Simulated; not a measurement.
# K2PtC2 (P-3m1): K_i (4-fold void), q = 0

Wanted: the geometry of K_i (4-fold void) at charge 0 in K2PtC2 (P-3m1), and the states that it brings. We take a cell of 40 host atoms with 1 K put in.

Method: plane-wave PAW DFT, LDA; relaxation and single points of a defect supercell.

### 1. Starting point

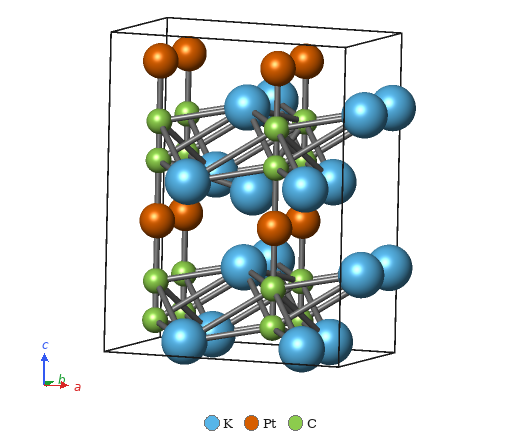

Start, viewed slightly off an axis; potassium blue, platinum orange, carbon green.

The cell holds 41 atoms: 17 K, 8 Pt and 16 C. Its edges and angles: a = 9.944 Å, b = 9.944 Å, c = 10.318 Å, α = 90.0°, β = 90.0°, γ = 120.0°. It derives from K2PtC2 (space group P-3m1). Nearest the centre at fractional (0.348, 0.240, 0.344): K41 at 0.00 Å, K1 at 2.44 Å, C34 at 2.45 Å, Pt33 at 2.45 Å, K2 at 2.49 Å, K7 at 2.85 Å, K21 at 2.86 Å, C40 at 3.17 Å.

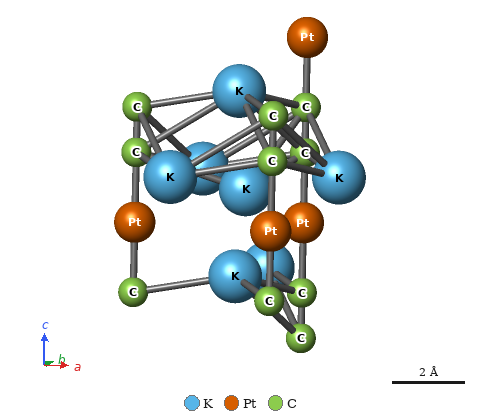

The atoms within 5 Å of the centre.

Structure file:

```xyz
41
Lattice="9.9444 0.0000 0.0000 -4.9722 8.6121 0.0000 0.0000 0.0000 10.3180" Properties=species:S:1:pos:R:3 pbc="T T T"
K     0.0000    2.8707    3.9983
K     2.4861    1.4353    1.1607
Pt    0.0000    0.0000    2.5795
C     0.0000    0.0000    4.5265
C     0.0000    0.0000    0.6325
K     0.0000    2.8707    9.1573
K     2.4861    1.4353    6.3197
Pt    0.0000    0.0000    7.7385
C     0.0000    0.0000    9.6855
C     0.0000    0.0000    5.7914
K    -2.4861    7.1767    3.9983
K     0.0000    5.7414    1.1607
Pt   -2.4861    4.3060    2.5795
C    -2.4861    4.3060    4.5265
C    -2.4861    4.3060    0.6325
K    -2.4861    7.1767    9.1573
K     0.0000    5.7414    6.3197
Pt   -2.4861    4.3060    7.7385
C    -2.4861    4.3060    9.6855
C    -2.4861    4.3060    5.7914
K     4.9722    2.8707    3.9983
K     7.4583    1.4353    1.1607
Pt    4.9722    0.0000    2.5795
C     4.9722    0.0000    4.5265
C     4.9722    0.0000    0.6325
K     4.9722    2.8707    9.1573
K     7.4583    1.4353    6.3197
Pt    4.9722    0.0000    7.7385
C     4.9722    0.0000    9.6855
C     4.9722    0.0000    5.7914
K     2.4861    7.1767    3.9983
K     4.9722    5.7414    1.1607
Pt    2.4861    4.3060    2.5795
C     2.4861    4.3060    4.5265
C     2.4861    4.3060    0.6325
K     2.4861    7.1767    9.1573
K     4.9722    5.7414    6.3197
Pt    2.4861    4.3060    7.7385
C     2.4861    4.3060    9.6855
C     2.4861    4.3060    5.7914
K     2.2621    2.0673    3.5543
```

Known beforehand: the electronic dielectric constant, (3.57, 3.57, 16.94), and the static one, (5.69, 5.69, 25.27), computed on the host (DFPT, LDA).

The cell's shortest repeat is 9.9 Å.

The run is spin-polarised, with the moment locked to 1 μB.

### 2. Relaxing the atoms, LDA

Each atom starts 0.05 Å or so off its site in a random direction. Forces are taken at one point at (¼, ¼, ¼). The electron count is odd, so at least one spin is unpaired; this run locks the moment at 1 μB.

q0_M1.relax/input.yaml

```yaml
crystal:
  lattice:
    - [4.97218275, 3.0e-08, 0.0]
    - [-2.4860914, 4.30603656, 0.0]
    - [0.0, 0.0, 5.15899584]
  atoms:
    - { symbol: K, position: [0.33333333, 0.66666667, 0.77501362] }
    - { symbol: K, position: [0.66666667, 0.33333333, 0.22498638] }
    - { symbol: Pt, position: [0.0, 0.0, 0.5] }
    - { symbol: C, position: [0.0, 0.0, 0.87740809] }
    - { symbol: C, position: [0.0, 0.0, 0.12259191] }
  supercell: [2, 2, 2]
  defects:
    - { interstitial: { symbol: K, position: [0.347501, 0.240046, 0.344472] } }
basis:
  ecutwfc: 420
  xc_grid: 2
hamiltonian:
  xc: lda
kpoints:
  mp_grid: { grid: [1, 1, 1], shift: [0.25, 0.25, 0.25] }
magnetization:
  spin_polarized: true
  initial_magnetization: 1
  spin_locking: { lock_magnetization: hard }
scf:
  occupations: { method: fixed }
  max_iter: 100
output:
  forces: true
  charged_corrections: { epsilon: [3.57, 3.57, 16.94], static_epsilon: [5.69, 5.69, 25.27] }
relax:
  f_tol: 0.02
  max_steps: 80
  random_displacement: { amplitude: 0.05, seed: 2982 }
checkpoint:
  write: "../q0_M1.relax.run"
  compress: false
  write_wavefunctions: true
  write_every: 100000
```

Command:

```console
> dft run input.yaml --threads 2 --pin off --max-ram 3768MiB --backend cpu --events-out ev --progress --plain --runs-dir out
```

Numbers of over 12 decimals in the logs are rounded to 6 here.

Output:

```text
[... repeated set-up lines and file paths are left out, and long positions are rounded to six places ...]
Engine: dft, aarch64-unknown-linux-gnu
Pseudopotentials: kind: paw
Pseudopotential: K, paw, valence charge 9, recommended cutoff 420 eV (normal), K.paw
Pseudopotential: Pt, paw, valence charge 18, recommended cutoff 420 eV (normal), Pt.paw
Pseudopotential: C, paw, valence charge 4, recommended cutoff 420 eV (normal), C.paw
Functional definition: SPW92
  exchange = slater_x
  correlation = pw_c
Crystal: 41 atoms, lattice volume = 883.649 Å³
Basis set: ecut = 420 eV, 17219 PW (Γ), exchange–correlation on 144×144×144 points (8 copies of the dense FFT grid, shifted against one another)
Bands: 222, of which v1, the nominal top of the filled ones, is band 181 counted from 1 (180 counted from 0)
Symmetry: 1 space group operations
k-points: 1
Non-local potential: K, projectors of the file, l = 0: 3, l = 1: 2, l = 2: 2
Non-local potential: Pt, projectors of the file, l = 0: 3, l = 1: 2, l = 2: 2, l = 3: 1
Non-local potential: C, projectors of the file, l = 0: 2, l = 1: 2, l = 2: 1
PAW form: soft (Blöchl's): semilocal exchange-correlation on the pseudo side does not see the compensation charge
PAW frozen core: K, regenerated for the run's functional, and the local potential with it (the file was generated under x = pbe(κ = 0.804, μ = 0.219515), c = pbe(β = 0.066725))
PAW frozen core: Pt, regenerated for the run's functional, and the local potential with it (the file was generated under x = pbe(κ = 0.804, μ = 0.219515), c = pbe(β = 0.066725))
PAW frozen core: C, regenerated for the run's functional, and the local potential with it (the file was generated under x = pbe(κ = 0.804, μ = 0.219515), c = pbe(β = 0.066725))
PAW one-centre angular grid: K, 110 points (default); XC on 64 Gauss nodes
PAW one-centre angular grid: Pt, 590 points (default); XC on 64 Gauss nodes
PAW one-centre angular grid: C, 110 points (default); XC on 64 Gauss nodes
Initial density: superposition of atomic densities (chi_scale 0.1, normalization cell, long waves kept (reshape's long-wave potential 0.12 eV rms))
Starting moments: Σ|m| = 1 μB on 41 of 41 sites
Initial wavefunctions: pseudopotential atomic-orbital guess
Functional: x = slater, c = lda
SCF iter   1: F=—  HF=-127335.623069 eV  |F-HF|=—  |Δ(HF+E_count)|=         —  Δρ=7.95e-2 (↑7.74e-2 ↓7.95e-2)  dr2=4.33e2  dr2_m=7.82e-2  M=1.000 μB ∫|m|=1.022 μB  β_m=0.30  ethr=3.10e-3  ⟨swp⟩=6.0  Hψ=1502  notcnv=0  defer=70
preconditioner: auto → Resta (q_TF=auto, 2.350 Å⁻¹)  ε∞=4.0  [insulator: Δε(μ)=0.036 eV  Ē_g=11.566 eV  n_scr=210 (ndim 8)  ℏωp=20.0 eV  f_vac=0.000  ε∞_Penn≈4.0]
spin=Collinear: Resta preconditioning applied to the charge; magnetization (m = ρ↑ − ρ↓) channel mixes plain (no charge-response kernel on spin).
SCF iter   2: F=—  HF=-127284.483635 eV  |F-HF|=—  |Δ(HF+E_count)|=    5.11e1  Δρ=2.08e-2 (↑1.98e-2 ↓2.08e-2)  dr2=1.19e1  dr2_m=1.50e-2  M=1.000 μB ∫|m|=1.004 μB  β_m=0.29  ethr=3.10e-3  ⟨swp⟩=4.0  Hψ=1013  notcnv=0  defer=76
SCF iter   3: F=—  HF=-127282.818381 eV  |F-HF|=—  |Δ(HF+E_count)|=    1.67e0  Δρ=1.43e-2 (↑1.36e-2 ↓1.43e-2)  dr2=4.88e0  dr2_m=8.96e-3  M=1.000 μB ∫|m|=1.004 μB  β_m=0.60  ethr=3.10e-3  ⟨swp⟩=2.0  Hψ=489  notcnv=0  defer=78
SCF iter   4: F=—  HF=-127281.803442 eV  |F-HF|=—  |Δ(HF+E_count)|=    1.01e0  Δρ=4.37e-3 (↑4.37e-3 ↓3.81e-3)  dr2=1.08e0  dr2_m=7.73e-3  M=1.000 μB ∫|m|=1.018 μB  β_m=0.55  ethr=1.35e-3  ⟨swp⟩=2.0  Hψ=748  notcnv=0  defer=76
SCF iter   5: F=—  HF=-127281.690164 eV  |F-HF|=—  |Δ(HF+E_count)|=   1.13e-1  Δρ=2.18e-3 (↑2.18e-3 ↓1.67e-3)  dr2=2.78e-1  dr2_m=3.58e-3  M=1.000 μB ∫|m|=1.023 μB  β_m=0.62  ethr=2.99e-4  ⟨swp⟩=3.0  Hψ=522  notcnv=0  defer=79
SCF iter   6: F=—  HF=-127281.678771 eV  |F-HF|=—  |Δ(HF+E_count)|=   1.14e-2  Δρ=1.68e-3 (↑1.68e-3 ↓7.64e-4)  dr2=1.59e-1  dr2_m=4.25e-3  M=1.000 μB ∫|m|=1.020 μB  β_m=0.55  ethr=7.71e-5  ⟨swp⟩=3.0  Hψ=526  notcnv=0  defer=79
SCF iter   7: F=—  HF=-127281.673494 eV  |F-HF|=—  |Δ(HF+E_count)|=   5.28e-3  Δρ=5.40e-4 (↑5.40e-4 ↓4.48e-4)  dr2=1.94e-2  dr2_m=2.09e-4  M=1.000 μB ∫|m|=1.019 μB  β_m=0.61  ethr=4.41e-5  ⟨swp⟩=2.5  Hψ=476  notcnv=0  defer=79
SCF iter   8: F=—  HF=-127281.674030 eV  |F-HF|=—  |Δ(HF+E_count)|=   5.37e-4  Δρ=2.20e-4 (↑2.20e-4 ↓2.08e-4)  dr2=2.67e-3  dr2_m=8.87e-6  M=1.000 μB ∫|m|=1.019 μB  β_m=0.63  ethr=5.37e-6  ⟨swp⟩=2.5  Hψ=511  notcnv=0  defer=79
SCF iter   9: F=—  HF=-127281.674395 eV  |F-HF|=—  |Δ(HF+E_count)|=   3.65e-4  Δρ=1.06e-4 (↑1.06e-4 ↓9.69e-5)  dr2=5.86e-4  dr2_m=4.64e-6  M=1.000 μB ∫|m|=1.019 μB  β_m=0.62  ethr=7.40e-7  ⟨swp⟩=2.0  Hψ=638  notcnv=0  defer=79
SCF iter  10: F=—  HF=-127281.674479 eV  |F-HF|=—  |Δ(HF+E_count)|=   8.42e-5  Δρ=3.57e-5 (↑3.57e-5 ↓3.51e-5)  dr2=7.16e-5  dr2_m=5.32e-7  M=1.000 μB ∫|m|=1.019 μB  β_m=0.66  ethr=1.62e-7  ⟨swp⟩=2.0  Hψ=677  notcnv=0  defer=79
SCF iter  11: F=—  HF=-127281.674499 eV  |F-HF|=—  |Δ(HF+E_count)|=   2.05e-5  Δρ=1.93e-5 (↑1.93e-5 ↓1.78e-5)  dr2=1.82e-5  dr2_m=1.61e-7  M=1.000 μB ∫|m|=1.019 μB  β_m=0.65  ethr=1.98e-8  ⟨swp⟩=2.0  Hψ=514  notcnv=0  defer=79
SCF iter  12: F=—  HF=-127281.674502 eV  |F-HF|=—  |Δ(HF+E_count)|=   2.10e-6  Δρ=7.91e-6 (↑7.91e-6 ↓7.08e-6)  dr2=2.35e-6  dr2_m=4.01e-8  M=1.000 μB ∫|m|=1.019 μB  β_m=0.68  ethr=2.77e-9  ⟨swp⟩=4.0  Hψ=1239  notcnv=0
SCF iter  13: F=-127281.674502 eV  HF=-127281.674502 eV  |F-HF|=2.52e-7  |Δ(HF+E_count)|=   5.18e-7  Δρ=3.28e-6 (↑3.28e-6 ↓2.91e-6)  dr2=4.77e-7  dr2_m=5.20e-9  M=1.000 μB ∫|m|=1.019 μB  ethr=6.52e-10  ⟨swp⟩=3.0  Hψ=954  notcnv=0
SCF 1 converged in 13 iterations: F = -127281.674502 eV  dr2 = 4.77e-7
  greatest PAW one-centre occupation: 1.000 electrons in one spin orbital (limit 2), on the Pt atom at site 32 (counted from 0), in its partial waves of l = 0
relax step   1: F+E_penalty+E_count = -127281.67450184 eV  Δ(F+E_penalty+E_count) = +0.000e0 eV  max|allowed force component| = 4.753e0 eV/Å  Δτ_max = 0.0000 Å  (13 SCF iters, dr2 threshold 1.00e-5 eV, accepted)
[... the SCF cycles and remarks between the steps are left out from here to the last step ...]
relax step   2: F+E_penalty+E_count = -127283.94245220 eV  Δ(F+E_penalty+E_count) = -2.268e0 eV  max|allowed force component| = 1.665e0 eV/Å  Δτ_max = 0.1951 Å  (8 SCF iters, dr2 threshold 1.00e-4 eV, accepted)
relax step   3: F+E_penalty+E_count = -127284.65955829 eV  Δ(F+E_penalty+E_count) = -7.171e-1 eV  max|allowed force component| = 7.290e-1 eV/Å  Δτ_max = 0.1948 Å  (7 SCF iters, dr2 threshold 1.00e-4 eV, accepted)
relax step   4: F+E_penalty+E_count = -127284.95839052 eV  Δ(F+E_penalty+E_count) = -2.988e-1 eV  max|allowed force component| = 3.217e-1 eV/Å  Δτ_max = 0.2000 Å  (7 SCF iters, dr2 threshold 6.52e-5 eV, accepted)
relax step   5: F+E_penalty+E_count = -127285.02454388 eV  Δ(F+E_penalty+E_count) = -6.615e-2 eV  max|allowed force component| = 4.204e-2 eV/Å  Δτ_max = 0.1769 Å  (8 SCF iters, dr2 threshold 1.98e-5 eV, accepted)
relax step   6: F+E_penalty+E_count = -127285.02666685 eV  Δ(F+E_penalty+E_count) = -2.123e-3 eV  max|allowed force component| = 4.902e-2 eV/Å  Δτ_max = 0.0419 Å  (10 SCF iters, accepted)
relax step   7: F+E_penalty+E_count = -127285.01257227 eV  Δ(F+E_penalty+E_count) = +1.409e-2 eV  max|allowed force component| = 1.263e-1 eV/Å  Δτ_max = 0.1404 Å  (10 SCF iters, rejected (line search))
SCF iter   1: F=—  HF=-127285.070668 eV  |F-HF|=—  |Δ(HF+E_count)|=         —  Δρ=1.92e-3 (↑1.90e-3 ↓1.92e-3)  dr2=1.43e-1  dr2_m=2.33e-4  M=1.000 μB ∫|m|=1.022 μB  β_m=0.30  ethr=4.01e-4  ⟨swp⟩=5.0  Hψ=1022  notcnv=0  defer=78
SCF iter   2: F=—  HF=-127285.044670 eV  |F-HF|=—  |Δ(HF+E_count)|=   2.60e-2  Δρ=1.24e-3 (↑1.24e-3 ↓1.21e-3)  dr2=5.58e-2  dr2_m=3.71e-4  M=1.000 μB ∫|m|=1.024 μB  β_m=0.48  ethr=3.95e-5  ⟨swp⟩=2.0  Hψ=723  notcnv=0  defer=79
SCF iter   3: F=—  HF=-127285.030371 eV  |F-HF|=—  |Δ(HF+E_count)|=   1.43e-2  Δρ=6.00e-4 (↑6.00e-4 ↓4.05e-4)  dr2=1.53e-2  dr2_m=4.06e-4  M=1.000 μB ∫|m|=1.023 μB  β_m=0.45  ethr=1.55e-5  ⟨swp⟩=2.0  Hψ=637  notcnv=0  defer=79
SCF iter   4: F=—  HF=-127285.028391 eV  |F-HF|=—  |Δ(HF+E_count)|=   1.98e-3  Δρ=2.66e-4 (↑2.66e-4 ↓1.93e-4)  dr2=2.28e-3  dr2_m=8.31e-5  M=1.000 μB ∫|m|=1.023 μB  β_m=0.57  ethr=4.25e-6  ⟨swp⟩=2.0  Hψ=434  notcnv=0  defer=79
SCF iter   5: F=—  HF=-127285.028106 eV  |F-HF|=—  |Δ(HF+E_count)|=   2.85e-4  Δρ=1.28e-4 (↑1.28e-4 ↓8.92e-5)  dr2=9.20e-4  dr2_m=1.50e-5  M=1.000 μB ∫|m|=1.023 μB  β_m=0.57  ethr=6.33e-7  ⟨swp⟩=2.0  Hψ=513  notcnv=0  defer=74
SCF iter   6: F=—  HF=-127285.028021 eV  |F-HF|=—  |Δ(HF+E_count)|=   8.46e-5  Δρ=4.49e-5 (↑4.49e-5 ↓3.51e-5)  dr2=1.17e-4  dr2_m=1.71e-6  M=1.000 μB ∫|m|=1.023 μB  β_m=0.61  ethr=2.55e-7  ⟨swp⟩=2.0  Hψ=447  notcnv=0  defer=74
SCF iter   7: F=—  HF=-127285.028022 eV  |F-HF|=—  |Δ(HF+E_count)|=   3.29e-7  Δρ=2.34e-5 (↑2.34e-5 ↓1.90e-5)  dr2=2.90e-5  dr2_m=3.73e-7  M=1.000 μB ∫|m|=1.023 μB  β_m=0.60  ethr=3.25e-8  ⟨swp⟩=2.0  Hψ=515  notcnv=0  defer=74
SCF iter   8: F=—  HF=-127285.027825 eV  |F-HF|=—  |Δ(HF+E_count)|=   1.97e-4  Δρ=8.68e-6 (↑8.68e-6 ↓7.67e-6)  dr2=3.01e-6  dr2_m=6.45e-8  M=1.000 μB ∫|m|=1.023 μB  β_m=0.73  ethr=8.03e-9  ⟨swp⟩=2.0  Hψ=588  notcnv=0  defer=74
SCF iter   9: F=—  HF=-127285.027826 eV  |F-HF|=—  |Δ(HF+E_count)|=   7.09e-7  Δρ=2.31e-6 (↑2.31e-6 ↓2.29e-6)  dr2=2.73e-7  dr2_m=3.22e-9  M=1.000 μB ∫|m|=1.023 μB  β_m=0.75  ethr=8.35e-10  ⟨swp⟩=2.0  Hψ=603  notcnv=0  defer=74
SCF iter  10: F=—  HF=-127285.027826 eV  |F-HF|=—  |Δ(HF+E_count)|=   5.48e-8  Δρ=1.35e-6 (↑1.35e-6 ↓1.19e-6)  dr2=1.01e-7  dr2_m=1.31e-9  M=1.000 μB ∫|m|=1.023 μB  β_m=0.69  ethr=2.77e-11  ⟨swp⟩=4.0  Hψ=1300  notcnv=0
SCF iter  11: F=-127285.027826 eV  HF=-127285.027826 eV  |F-HF|=8.16e-9  |Δ(HF+E_count)|=   1.35e-9  Δρ=4.90e-7 (↑4.90e-7 ↓4.43e-7)  dr2=1.64e-8  dr2_m=1.02e-10  M=1.000 μB ∫|m|=1.023 μB  ethr=2.77e-11  ⟨swp⟩=3.0  Hψ=1148  notcnv=0
SCF 8 converged in 11 iterations: F = -127285.027826 eV  dr2 = 1.64e-8
relax step   8: F+E_penalty+E_count = -127285.02782558 eV  Δ(F+E_penalty+E_count) = -1.159e-3 eV  max|allowed force component| = 1.554e-2 eV/Å  Δτ_max = 0.0211 Å  (11 SCF iters, accepted)
NSCF: frozen V_eff on 1 k-points
the band table was solved once a step of the walk had ended and its energy, with any forces and stress, was formed, with the checks that follow a solve (1960 applications of the Hamiltonian). They found nothing against the state; [...]
SCF converged after 11 iterations
Stability checked in part: among states of this total moment the steps that led to this state did not find it unstable. No probe was made; neither looks for a lower state of another moment (fixed_total_moment; see scf.lower_state_search)
Magnetization: 1.0000 μB (181.0000 up, 180.0000 down)
Absolute magnetization: 1.0240 μB (∫|ρ↑−ρ↓|, with the PAW one-centre terms)
Spin contamination: 0.0003 ħ² per cell (⟨S²⟩ above its minimum at these occupations)
Per-site moments (μB) at R_I (Å): [(0.00245064, 1.122901), (0.00844453, 1.176897), (0.00652421, 0.799305), [... 38 left out ...]
Free energy (F): -127285.027826 eV
Harris-Foulkes:  -127285.027826 eV  (|F-HF|=8.16e-9)
Internal energy: -127285.027826 eV  (E = F + TS)
E sigma→0 (E₀):  -127285.027826 eV
Fermi energy:    7.983039 (↑ 7.983039, ↓ 5.918933) eV
--- Per-component energies (eV) ---
  E_band       = -4756.354195
  E_kinetic    = 10859.137783
  E_local      = -35531.332864  (includes V_loc(G=0)·N_el)
  E_nonlocal   = 2378.387681
  E_hartree    = 13346.582369
  E_xc         = -5103.996857
  E_vxc        = -6146.563449  (∫ρ·V_xc dr)
  E_paw        = -87517.598733  (= ΣΔE_a)
  E_vpaw       = -3009.147785  (= ΣTr[D̂ρ^β])
  E_aug_tail   = 0.001552  (compensation charges beyond the density's cutoff)
  E_ewald      = -25725.302531
  E_core_change = 9.093775  (= ΣΔE_core)
  E_smearing   = -0.000000  (= −TS)
  E_closure    = -0.000000  (closes the sum)
  Σ components = -127285.027826   (vs F -127285.027826, Δ=0.00e0)
--- Forces (eV/Å), atoms counted from 1 ---
  atom   1  K     -0.00443729     0.00040517    -0.00271297
  atom   2  K     -0.00204645     0.00236740     0.00328307
  atom   3  Pt     0.00060776    -0.00051681     0.00044440
  atom   4  C     -0.00042643    -0.00592438    -0.00596294
  [... 2 atoms left out ...]
  atom   7  K     -0.00306349     0.00461093    -0.00659422
  [... 13 atoms left out ...]
  atom  21  K      0.00152076     0.00182045    -0.00244065
  [... 11 atoms left out ...]
  atom  33  Pt    -0.00118455    -0.00028717    -0.00100805
  atom  34  C     -0.00012384     0.00818836    -0.00837161
  [... 5 atoms left out ...]
  atom  40  C     -0.00131027     0.00431994    -0.00539620
  atom  41  K     -0.00002334    -0.00146717     0.00251241
  max |Σ_I F_I| component: 1.22e-5 eV/Å
--- Band table (eV) ---
  k-point 0 ↑: bands = ["-91.0440", "-91.0412", "-91.0357", "-91.0349", [... 214 left out ...] "11.9259", "11.9668", "12.0078", "12.0243"]
  k-point 0 ↓: bands = ["-91.0407", "-91.0381", "-91.0319", "-91.0302", [... 214 left out ...] "11.9496", "11.9905", "12.0307", "12.0500"]
--- Relaxed structure (8 steps of the walk, 7 accepted, 0 SCFs on fresh bases) ---
  F+E_penalty+E_count = -127285.02782558 eV   max|allowed force component| = 1.554e-2 eV/Å
  atoms:
    - { symbol: K, position: [0.158560, 0.345245, 0.394386] }
    - { symbol: K, position: [0.333521, 0.169382, 0.053150] }
    - { symbol: Pt, position: [0.003766, 0.003895, 0.250070] }
    - { symbol: C, position: [0.005754, 0.005240, 0.439074] }
    [... 2 atoms left out ...]
    - { symbol: K, position: [0.332746, 0.169600, 0.660955] }
    [... 13 atoms left out ...]
    - { symbol: K, position: [0.686570, 0.343698, 0.397436] }
    [... 11 atoms left out ...]
    - { symbol: Pt, position: [0.499631, 0.498685, 0.249338] }
    - { symbol: C, position: [0.499261, 0.497373, 0.438218] }
    [... 5 atoms left out ...]
    - { symbol: C, position: [0.499187, 0.496067, 0.561506] }
    - { symbol: K, position: [0.333804, 0.168268, 0.365945] }
```

It took 4.3 min on 2 threads of Arm Neoverse V2, shared host; peak memory 2.2 GiB.

The steps of the relaxation:

```
step  energy less that of the first step (eV)  largest force component (eV/Å)
   1                                   0.0000                          4.7526
   2                                  -2.2680                          1.6648
   3                                  -2.9851                          0.7290
   4                                  -3.2839                          0.3217
   5                                  -3.3500                          0.0420
   6                                  -3.3522                          0.0490
   7                                  -3.3381                          0.1263
   8                                  -3.3533                          0.0155
```

Relaxation step 7 was tried and not accepted.

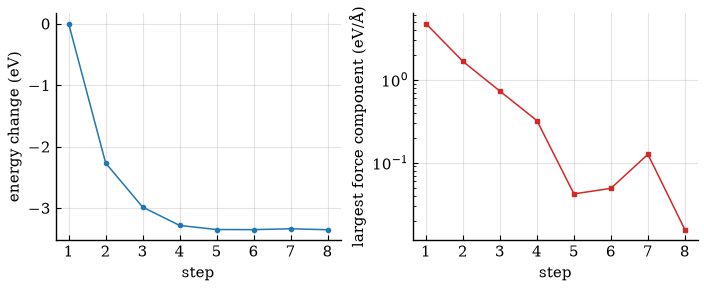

Energy and largest force along the relaxation.

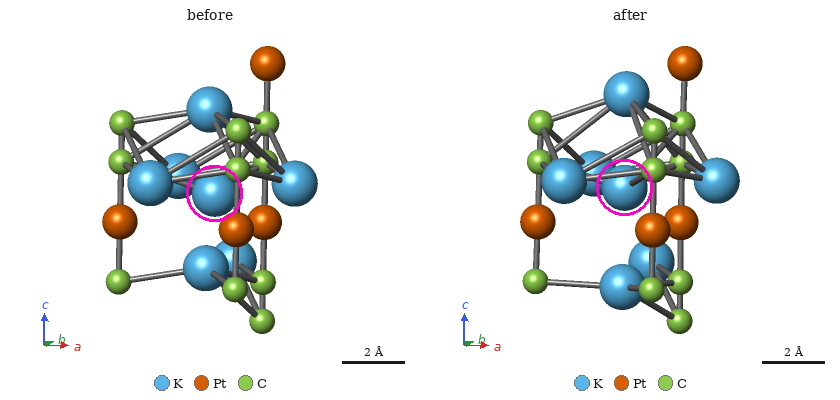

Before and after: the atoms that start within 5 Å of the centre. K41, which moves most, is ringed if it is among them.

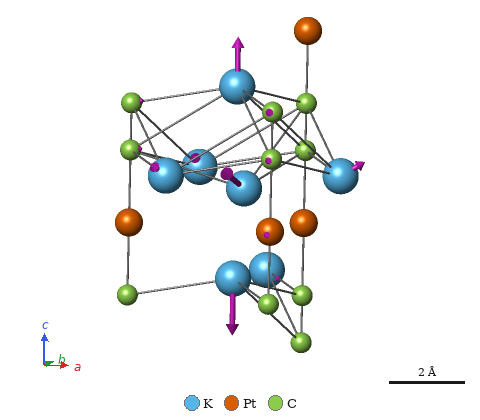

Displacements in the relaxation from the typed sites near the centre, exaggerated, the mean shift taken out; the longest in the cell stands for 0.70 Å.

The atoms that moved most (Å, from the sites as typed, ahead of the random displacement, the mean shift of all atoms taken out):

```
atom      dx      dy      dz  length
 K41   0.221  -0.622   0.223   0.697
  K2  -0.011   0.020  -0.610   0.611
  K7  -0.020   0.022   0.502   0.503
 K21   0.147   0.085   0.104   0.200
  K1  -0.139   0.099   0.073   0.186
 K11   0.001  -0.159   0.080   0.177
 K26   0.072   0.050   0.046   0.099
 C30  -0.080   0.051  -0.010   0.096
```

The largest force component ends at 0.0155 eV/Å, within the tolerance of 0.02 eV/Å. The energy fell by 3.35 eV, counted from the randomly displaced start.

Neighbours of K41 at the end:

```
atom  distance (Å)
 C24         2.895
  C4         2.924
 C34         2.931
  K7         3.044
  K1         3.048
 K11         3.054
 K21         3.055
Pt23         3.068
 Pt3         3.084
Pt33         3.089
```

(Continued in part 2 of 2.)

[Logs are printed without paths, hosts, clocks, repeated set-up lines and the standing remarks that a program may print on its own settings, such as how far it seeks lower states.]

[Hosts, paths, dates, database ids (printed as entryN), source tags and the programs' standing remarks are cut or masked in the printed files.]

[A defect's name tells the site on which it was built; relaxed atoms can leave that site.]

[For some hosts the program warned that the k-mesh of the response run may be too coarse for force constants and the static dielectric constant; such warnings are not shown here.]
